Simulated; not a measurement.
## MoSi$_{2}$: single-point calculation

MoSi$_{2}$ (I4/mmm, 3 atoms in the cell), computed with DFT, r2SCAN, plane waves, PAW, no spin polarisation.

The structure derives from an entry of the Crystallography Open Database.

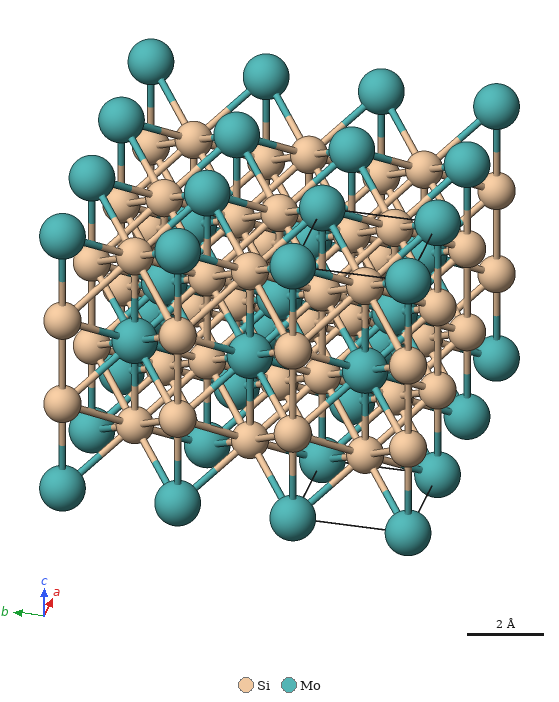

The input geometry (ball-and-stick view of the cell 2 times as large as that of the calculation, set on its symmetry axes, repeated 3 × 3 × 1, seen at an oblique angle).

## Summary

| quantity | value |
| --- | --- |
| outcome | converged |
| space group (tolerance 0.01 Å) | I4/mmm (139) |
| electrons treated | 22 |
| free energy | −6247.1181 eV |
| Fermi energy | 16.730 eV |
| gap on the k-point mesh | none (metallic) |
| pressure | 8.32 GPa |
| largest force (length of the vector) | 0.047 eV/Å |
| hardware | 1 thread of Intel Xeon @ 2.50GHz (Skylake/Cascade Lake), 32 GiB of memory available, shared host |
| wall time | 43 s |
| peak memory | 0.7 GiB |

## Notes

Settings chosen away from the usual ones: basis.xc_grid set to 4; hamiltonian.xc set to r2scan (from lda); basis.ecutwfc removed. Results for this metal are sensitive to the k-point mesh. The cell is under a pressure of 8.3 GPa at this level, so it is not at its equilibrium volume.

## The input
```yaml
crystal:
  lattice:
    - [-1.5796155951, 1.5796155951, 3.8761587433]
    - [1.5796155951, -1.5796155951, 3.8761587433]
    - [1.5796155951, 1.5796155951, -3.8761587433]
  atoms:
    - { symbol: Si, position: [0.3349461409, 0.3349461409, 0.0] }
    - { symbol: Si, position: [0.6650538591, 0.6650538591, 0.0] }
    - { symbol: Mo, position: [0.0, 0.0, 0.0] }
basis:
  xc_grid: 4
kpoints:
  mp_grid: { grid: [18, 18, 18] }
hamiltonian:
  xc: r2scan
scf:
  occupations: { method: fermi_dirac, width: 0.15 }
output:
  forces: true
  eigenvalues: true
  stress: true
```

Command:
```bash
dft run input.yaml --threads 1 --pin off --max-ram 3072MiB --backend cpu --events-out ev --progress --plain --runs-dir out
```

## The program's output
```
basis.fft_grid_basis auto: the FFT boxes are laid along the combinations [[1, 0, 1], [0, 1, 1], [0, 0, 1]] of the cell's own vectors, 3.159, 3.159 and 4.474 Å long. The dense box has 24×24×36 points. Along the cell's own vectors, as sized, it would have 36×36×36, 2.25 times as many. Of the 16 symmetry operations that the crystal satisfies within crystal.symmetry.tolerance (time reversal apart; of a slab, those that keep its plane) the dense box along the cell's own vectors carries 16, and the one as laid loses 12 of those. basis.fft_grid_basis: typed keeps the cell's own vectors: state it where this run's energies or levels are differenced outside the engine with another run's, or held beside a run that keeps those vectors.
Engine: dft, x86_64-unknown-linux-gnu
Pseudopotentials: kind: paw
Pseudopotential: Si, paw, valence charge 4, recommended cutoff 500 eV (meta_gga), Si.paw
Pseudopotential: Mo, paw, valence charge 14, recommended cutoff 500 eV (meta_gga), Mo.paw
Functional definition: r2SCAN
  parameter k0 = 0.174
  parameter k1 = 0.065
  parameter a1 = 4.9479
  exchange = r2scan_x(k0 = k0, k1 = k1, a1 = a1)
  correlation = r2scan_c
Crystal: 3 atoms, lattice volume = 38.687 Å³
Basis set: ecut = 500 eV, 1015 PW (Γ), FFT grids on a1+a3, a2+a3, a3, exchange–correlation on 96×96×144 points (64 copies of the dense FFT grid, shifted against one another)
Bands: 15, of which v1, the nominal top of the filled ones, is band 11 counted from 1 (10 counted from 0)
Symmetry: 16 space group operations
Space group: I4/mmm (ITA 139), of the structure as read, at distance tolerance 3.4e-5 Å
k-points: 480 of 5832
Non-local potential: Si, projectors of the file, l = 0: 2, l = 1: 2, l = 2: 2
Non-local potential: Mo, projectors of the file, l = 0: 3, l = 1: 2, l = 2: 2, l = 3: 1
PAW form: soft (Blöchl's): semilocal exchange-correlation on the pseudo side does not see the compensation charge
PAW frozen core: Si, regenerated for the run's functional (the file was generated under x = pbe(κ = 0.804, μ = 0.2195149727645171), c = pbe(β = 0.06672455060314922))
PAW frozen core: Mo, regenerated for the run's functional (the file was generated under x = pbe(κ = 0.804, μ = 0.2195149727645171), c = pbe(β = 0.06672455060314922))
PAW one-centre angular grid: Si, 302 points (default); XC on 160 Gauss nodes
PAW one-centre angular grid: Mo, 590 points (default); XC on 160 Gauss nodes
Initial density: superposition of atomic densities (neutral atoms: chi_scale 0, normalization atom), corrected by the library's trained network
Initial wavefunctions: pseudopotential atomic-orbital guess
Functional: x = r2scan, c = r2scan; τ floored in thin density (d = 2e-4 eV/Å³)
SCF iter   1: F=—  HF=-6247.080112 eV  |F-HF|=—  |Δ(HF+E_count)|=         —  Δρ=7.92e-3  dr2=1.78e-2  dr2_τ=4.00e-2  ethr=1.77e-3  ⟨swp⟩=5.0  Hψ=39574  notcnv=0
preconditioner: auto → Kerker (q_TF=auto, 2.483 Å⁻¹)  [metal: Δε(μ)=0.012 eV  Ē_g=8.509 eV  σ=0.150 eV  W_gap=0.02  n_scr=10 (ndim 8)  ℏωp=22.3 eV  f_vac=0.000  D(μ)=0.26/eV (n_scr^D=0)]
SCF iter   2: F=—  HF=-6247.118958 eV  |F-HF|=—  |Δ(HF+E_count)|=   3.88e-2  Δρ=5.08e-3  dr2=7.68e-3  dr2_τ=1.19e-4  ethr=8.10e-5  ⟨swp⟩=2.0  Hψ=15262  notcnv=0
SCF iter   3: F=—  HF=-6247.118099 eV  |F-HF|=—  |Δ(HF+E_count)|=   8.59e-4  Δρ=5.81e-4  dr2=9.60e-5  dr2_τ=3.45e-5  ethr=3.49e-5  ⟨swp⟩=2.9  Hψ=13407  notcnv=0
SCF iter   4: F=—  HF=-6247.118142 eV  |F-HF|=—  |Δ(HF+E_count)|=   4.34e-5  Δρ=2.09e-4  dr2=1.40e-5  dr2_τ=5.32e-7  ethr=4.37e-7  ⟨swp⟩=2.1  Hψ=10324  notcnv=0
SCF iter   5: F=—  HF=-6247.118148 eV  |F-HF|=—  |Δ(HF+E_count)|=   6.14e-6  Δρ=4.97e-5  dr2=1.22e-6  dr2_τ=1.00e-7  ethr=6.35e-8  ⟨swp⟩=2.0  Hψ=10496  notcnv=0
SCF iter   6: F=—  HF=-6247.118149 eV  |F-HF|=—  |Δ(HF+E_count)|=   7.89e-7  Δρ=2.44e-5  dr2=1.77e-7  dr2_τ=2.24e-8  ethr=5.52e-9  ⟨swp⟩=2.0  Hψ=10542  notcnv=0
SCF iter   7: F=-6247.118149 eV  HF=-6247.118149 eV  |F-HF|=3.15e-8  |Δ(HF+E_count)|=   3.30e-7  Δρ=6.59e-6  dr2=1.08e-8  dr2_τ=2.74e-10  ethr=4.55e-10  ⟨swp⟩=5.3  Hψ=32164  notcnv=0
SCF 1 converged in 7 iterations: F = -6247.118149 eV  dr2 = 1.08e-8
  greatest PAW one-centre occupation: 0.997 electrons in one spin orbital (limit 2), on the Mo atom at site 2 (counted from 0), in its partial waves of l = 0
SCF converged after 7 iterations
Free energy (F): -6247.118149 eV
Harris-Foulkes:  -6247.118149 eV  (|F-HF|=3.15e-8)
Internal energy: -6247.097579 eV  (E = F + TS)
E sigma→0 (E₀):  -6247.107864 eV
Entropy (-TS):   -0.020570 eV (-6.857 meV/atom)
Fermi energy:    16.729760 eV
--- Per-component energies (eV) ---
  E_band       = -46.896330
  E_kinetic    = 534.215111
  E_local      = -1119.026495  (includes V_loc(G=0)·N_el)
  E_nonlocal   = 190.736893
  E_hartree    = 420.386075
  E_xc         = -287.390827
  E_vxc        = -365.189457  (∫ρ·V_xc dr)
  E_paw        = -4256.572704  (= ΣΔE_a)
  E_vpaw       = -150.088477  (= ΣTr[D̂ρ^β])
  E_aug_tail   = 0.000006  (compensation charges beyond the density's cutoff)
  E_vtau       = 21.684651  (kinetic-family band-sum trace: ∫τ·v_τ [+ j·A + Jᵃ·Aᵃ] dr)
  E_ewald      = -1729.071568
  E_core_change = -0.374070  (= ΣΔE_core)
  E_smearing   = -0.020570  (= −TS)
  E_closure    = -0.000000  (closes the sum)
  Σ components = -6247.118149   (vs F -6247.118149, Δ=0.00e0)
--- Forces (eV/Å), atoms counted from 1 ---
  atom   1  Si    -0.00000000    -0.00000000    -0.04650985
  atom   2  Si     0.00000000     0.00000000     0.04650985
  atom   3  Mo    -0.00000000     0.00000000    -0.00000000
  max |Σ_I F_I| component: 2.78e-17 eV/Å
--- Stress (GPa, compression-positive) ---
        8.553940       0.000000      -0.000000
        0.000000       8.553940       0.000000
        0.000000       0.000000       7.849614
  P = ⅓ Tr σ = 8.3192 GPa (83.192 kbar)
--- Band table (eV; the first three rows and the last of 480) ---
  k-point 0: bands = ["-45.8834", "-19.3433", "-19.2219", "-19.2219", "2.2197", "9.6983", "13.2341", "13.4075", "13.8169", "13.8169", "17.1020", "19.9353", "20.4517", "20.5507", "20.5507"]
  k-point 1: bands = ["-45.8818", "-19.3412", "-19.2317", "-19.2301", "2.3252", "9.7928", "12.7576", "13.4355", "13.5355", "14.3207", "16.6927", "20.0806", "20.1888", "20.4520", "20.6097"]
  k-point 2: bands = ["-45.8776", "-19.3354", "-19.2595", "-19.2536", "2.6367", "10.0565", "12.1689", "12.8625", "13.5231", "14.9226", "15.7264", "19.5861", "20.4120", "20.6076", "20.7530"]
  k-point 479: bands = ["-45.8824", "-19.3779", "-19.2242", "-19.2242", "4.3101", "5.8141", "12.8561", "14.3241", "16.0636", "16.0636", "16.1890", "16.1890", "17.2547", "21.9358", "22.9677"]
```

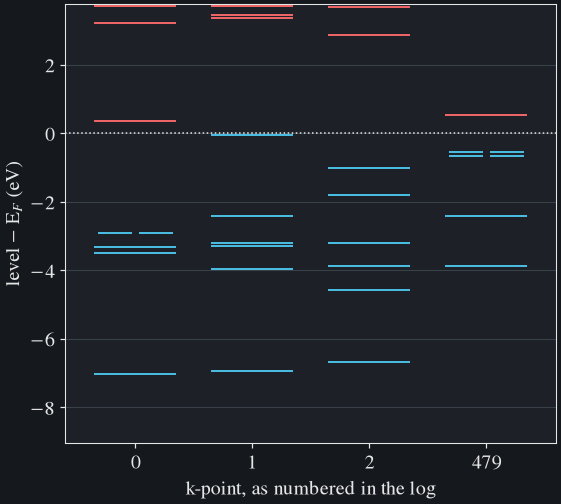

Kohn–Sham levels near the Fermi level (dotted) at the few k-points that the log prints; levels within 0.02 eV of each other stand side by side. The system is metallic on the full mesh.
